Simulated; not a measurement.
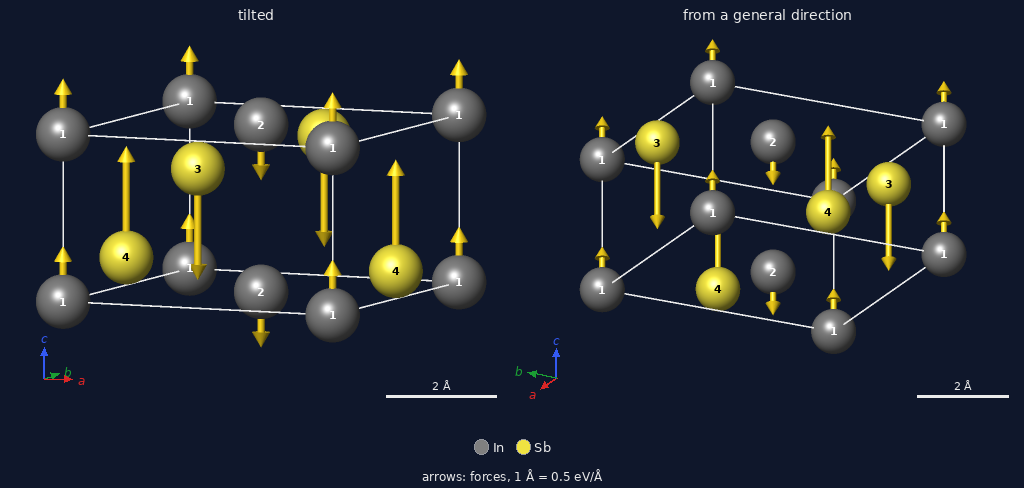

This spheres-only model is shown slightly off an axis and from a general direction. One simulation cell is framed, with atoms on its boundary repeated. The arrows are the computed forces on the atoms.

System: InSb. Level of theory and settings: DFT PBE, scalar-relativistic, plane waves, PAW, plane-wave cutoff 420 eV, k-grid 6×6×12, Gaussian smearing of 0.05 eV, no spin polarisation.

Is the structure at rest?

No. The atoms still feel forces of up to about 0.79 eV/Å, far above a usual threshold of 0.01 to 0.03 eV/Å.

On which atom is the force largest?

Sb3 and Sb4, about 0.79 eV/Å.

How large is the mean force on each element?

Mean magnitudes: about In 0.28 eV/Å, Sb 0.79 eV/Å.

Provenance: a structure as deposited in the Crystallography Open Database. Earlier steps of the study may have refined or changed the cell and positions. The program was used for an electronic-structure calculation on it.

The PBE single point behind this (4 atoms in its input) took 1.8 s of wall time on 8 threads of Intel Xeon Platinum 8488C (Sapphire Rapids), with a peak memory of 0.73 GiB. The host was shared, so the time is rough. The program was a development build.
